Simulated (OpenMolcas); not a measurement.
## V²⁺: multiconfigurational calculation

System: V²⁺, among 8 point charges of −1.5 e at 2 Å, cube (Oh), whose field is part of the energies.
Method: state-averaged SS-CASPT2, IPEA shift 0.25, imaginary shift 0.1 hartree, closed shells 3s 3p correlated, active space 3 electrons in the shell 3d, basis ANO-RCC-VDZP, DKH2 scalar Hamiltonian, spin-orbit coupling by RASSI with atomic mean-field integrals (OpenMolcas).

**Input file**
```
&GATEWAY
Coord
1

V 0.0 0.0 0.0
Basis=ANO-RCC-VDZP
Group=XYZ
NoMove
AngMom=0.0 0.0 0.0
AMFI
XField
4 Angstrom 0
1.154701 1.154701 1.154701 -1.500000
1.154701 1.154701 -1.154701 -1.500000
1.154701 -1.154701 1.154701 -1.500000
1.154701 -1.154701 -1.154701 -1.500000
&SEWARD
&RASSCF
FileOrb=start.orb
Symmetry=1
Spin=4
nActEl=3 0 0
Inactive=3 6
Ras2=5 0
CIRoot=10 10 1
SDav=10
CIMx=300
Iter=120 100
PrWF=0.3
OrbListing=Nothing
MaxOrb=0
>>> COPY $Project.JobIph JOB001
&RASSCF
FileOrb=start.orb
Symmetry=1
Spin=2
nActEl=3 0 0
Inactive=3 6
Ras2=5 0
CIRoot=40 40 1
SDav=40
CIMx=300
Iter=120 100
PrWF=0.3
OrbListing=Nothing
MaxOrb=0
>>> COPY $Project.JobIph JOB002
&RASSI
NrOfJobIphs=2 10 40
1 2 3 4 5 6 7 8 9 10
1 2 3 4 5 6 7 8 9 10 11 12 13 14 15 16 17 18 19 20 21 22 23 24 25 26 27
28 29 30 31 32 33 34 35 36 37 38 39 40
IphNames
JOB001
JOB002
EJob
SpinOrbit
DIPRint=1.0
SOCoupling=1000.0
Subsets=2
Property=9
'ANGMOM' 1 'ANGMOM' 2 'ANGMOM' 3 'MLTPL  1' 1 'MLTPL  1' 2 'MLTPL  1' 3
'AMFI' 1 'AMFI' 2 'AMFI' 3
SOProperty=3
'ANGMOM' 1 'ANGMOM' 2 'ANGMOM' 3
>>> COPY JOB001 $Project.JobIph
&CASPT2
Multistate=10 1 2 3 4 5 6 7 8 9 10
NoMult
Frozen=2 3
IPEA=0.25
Imaginary=0.1
MaxIter=60
WThr=0.0 0.3 0.05
PrWF=0.5
NoMix
>>> COPY JOB002 $Project.JobIph
&CASPT2
Multistate=40 1 2 3 4 5 6 7 8 9 10 11 12 13 14 15 16 17 18 19 20 21 22
23 24 25 26 27 28 29 30 31 32 33 34 35 36 37 38 39 40
NoMult
Frozen=2 3
IPEA=0.25
Imaginary=0.1
MaxIter=60
WThr=0.0 0.3 0.05
PrWF=0.5
NoMix
```

The file start.orb holds starting orbitals from an earlier step. A driver script formed the levels outside the program, from RASSI's spin-orbit matrix and the CASPT2 energies (for multi-state variants, the effective Hamiltonian), averaged over the components of each term or state. The log and the time are those of the CASPT2 step.

Launched with:
```bash
OMP_NUM_THREADS=1 MOLCAS_MEM=1689 MOLCAS_PROJECT=a pymolcas a.inp > a.log  # once for each step of the input, in one work folder
```

**Log (extracts)**
```
--- CASPT2 ---
Orbital specifications:
      -----------------------

      Symmetry species                           1   2
                                                ag  au
      Frozen orbitals                            2   3
      Inactive orbitals                          1   3
      Active orbitals                            5   0
      Secondary orbitals                         7  13
      Deleted orbitals                           0   0
      Number of basis functions                 15  19
Type of calculation                        SS-CASPT2
      Fock operator                              state-specific
      IPEA shift                                 0.25
      Real shift                                 0.00
      Imaginary shift                            0.10
      The input orbitals will be transformed to quasi-canonical
Reference energy:        -953.8015668669
      E2 (Non-variational):      -0.2506657626
      Shift correction:          -0.0002446438
      E2 (Variational):          -0.2509104065
      Total energy:            -954.0524772734
      Residual norm:              0.0000003380
      Reference weight:           0.94409
      Contributions to the CASPT2 correlation energy
      Active & Virtual Only:         -0.0238959222
      One Inactive Excited:          -0.1037276708
      Two Inactive Excited:          -0.1230421696
Reference energy:        -953.8015668669
      E2 (Non-variational):      -0.2505479489
      Shift correction:          -0.0002523710
      E2 (Variational):          -0.2508003199
      Total energy:            -954.0523671868
      Residual norm:              0.0000003552
      Reference weight:           0.94424
      Contributions to the CASPT2 correlation energy
      Active & Virtual Only:         -0.0238180309
      One Inactive Excited:          -0.1037048646
      Two Inactive Excited:          -0.1230250534
::    CASPT2 Root  1     Total energy:   -954.05247727
::    CASPT2 Root  2     Total energy:   -954.05236719
::    CASPT2 Root  3     Total energy:   -954.05287794
::    CASPT2 Root  4     Total energy:   -954.01794072
::    CASPT2 Root  5     Total energy:   -954.01849788
::    CASPT2 Root  6     Total energy:   -954.01849694
::    CASPT2 Root  7     Total energy:   -953.97788500
::    CASPT2 Root  8     Total energy:   -953.97178919
::    CASPT2 Root  9     Total energy:   -953.97281747
::    CASPT2 Root 10     Total energy:   -953.97283042
--- CASPT2 ---
Orbital specifications:
      -----------------------

      Symmetry species                           1   2
                                                ag  au
      Frozen orbitals                            2   3
      Inactive orbitals                          1   3
      Active orbitals                            5   0
      Secondary orbitals                         7  13
      Deleted orbitals                           0   0
      Number of basis functions                 15  19
Type of calculation                        SS-CASPT2
      Fock operator                              state-specific
      IPEA shift                                 0.25
      Real shift                                 0.00
      Imaginary shift                            0.10
      The input orbitals will be transformed to quasi-canonical
Reference energy:        -953.7568574152
      E2 (Non-variational):      -0.2601270277
      Shift correction:          -0.0002267009
      E2 (Variational):          -0.2603537286
      Total energy:            -954.0172111438
      Residual norm:              0.0000001640
      Reference weight:           0.94302
      Contributions to the CASPT2 correlation energy
      Active & Virtual Only:         -0.0299173037
      One Inactive Excited:          -0.1040352472
      Two Inactive Excited:          -0.1261744769
Reference energy:        -953.7568573935
      E2 (Non-variational):      -0.2601975666
      Shift correction:          -0.0002397299
      E2 (Variational):          -0.2604372965
      Total energy:            -954.0172946900
      Residual norm:              0.0000004205
      Reference weight:           0.94279
      Contributions to the CASPT2 correlation energy
      Active & Virtual Only:         -0.0299944938
      One Inactive Excited:          -0.1040281808
      Two Inactive Excited:          -0.1261748920
::    CASPT2 Root  1     Total energy:   -954.01721114
::    CASPT2 Root  2     Total energy:   -954.01729469
::    CASPT2 Root  3     Total energy:   -953.99479884
::    CASPT2 Root  4     Total energy:   -953.99492241
::    CASPT2 Root  5     Total energy:   -953.99492260
::    CASPT2 Root  6     Total energy:   -953.99110235
::    CASPT2 Root  7     Total energy:   -953.99110241
::    CASPT2 Root  8     Total energy:   -953.99104198
::    CASPT2 Root  9     Total energy:   -953.98161349
::    CASPT2 Root 10     Total energy:   -953.98161307
::    CASPT2 Root 11     Total energy:   -953.98148691
::    CASPT2 Root 12     Total energy:   -953.96627278
::    CASPT2 Root 13     Total energy:   -953.96336192
::    CASPT2 Root 14     Total energy:   -953.96336667
::    CASPT2 Root 15     Total energy:   -953.96337349
::    CASPT2 Root 16     Total energy:   -953.94804661
::    CASPT2 Root 17     Total energy:   -953.94802493
::    CASPT2 Root 18     Total energy:   -953.94634096
::    CASPT2 Root 19     Total energy:   -953.94245543
::    CASPT2 Root 20     Total energy:   -953.94256748
::    CASPT2 Root 21     Total energy:   -953.93364208
::    CASPT2 Root 22     Total energy:   -953.93365509
::    CASPT2 Root 23     Total energy:   -953.93365519
::    CASPT2 Root 24     Total energy:   -953.92373093
::    CASPT2 Root 25     Total energy:   -953.92373504
::    CASPT2 Root 26     Total energy:   -953.92398974
::    CASPT2 Root 27     Total energy:   -953.91811447
::    CASPT2 Root 28     Total energy:   -953.91850106
::    CASPT2 Root 29     Total energy:   -953.91195704
::    CASPT2 Root 30     Total energy:   -953.91190299
```

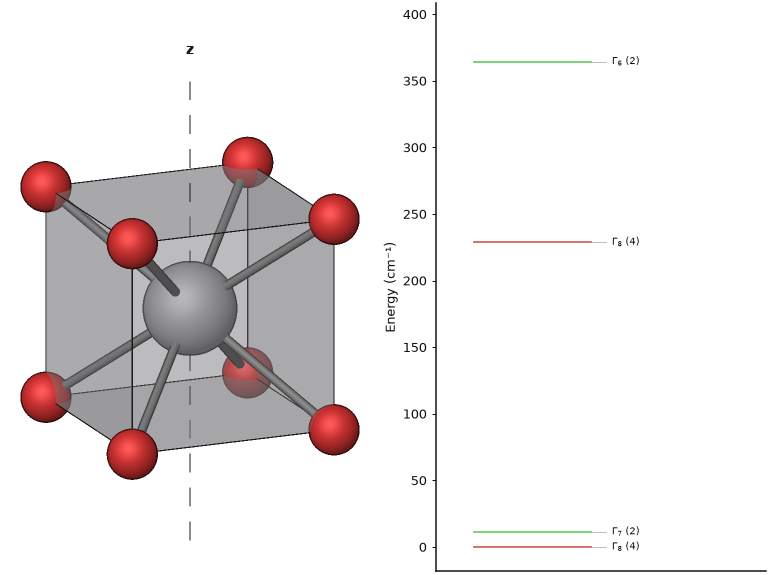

Fig. 1: V²⁺ (3d³) among 8 point charges of −1.5 e at 2 Å, arranged as: cube (Oh), with its levels. Labels give the representation in O, Td, D4 or D3 as the site allows (double group for half-integer spin) where it could be assigned and, in brackets, the degeneracy; spin-free states, where drawn, share the zero of the spin-orbit levels. The ground level is Γ₈, 4-fold degenerate, 100 % from states of spin multiplicity 4. The next level lies at 11 cm⁻¹ (Γ₇).

**Results in brief**

| quantity | value |
| --- | --- |
| outcome | converged; degenerate states are split by up to 374 cm⁻¹ |
| energy of the lowest spin-free term | −954.05257 hartree |
| energy of the lowest spin-orbit level | −954.05325 hartree |
| CASPT2 correlation energy | −0.2510 hartree |
| largest spread among components of a term | 374.3 cm⁻¹ |
| lowest reference weight | 0.923 |
| hardware | 1 CPU thread, shared host |
| wall time | 2.8 s |

**Notes**

The components of ²T1, which symmetry makes degenerate, are split by 374 cm⁻¹ in CASPT2, and those of 8 more by over 50 cm⁻¹. This is an artefact; the levels of such states rest on averages and are uncertain by about as much. Limits: point charges lack covalency, field too small at true ligand charges.
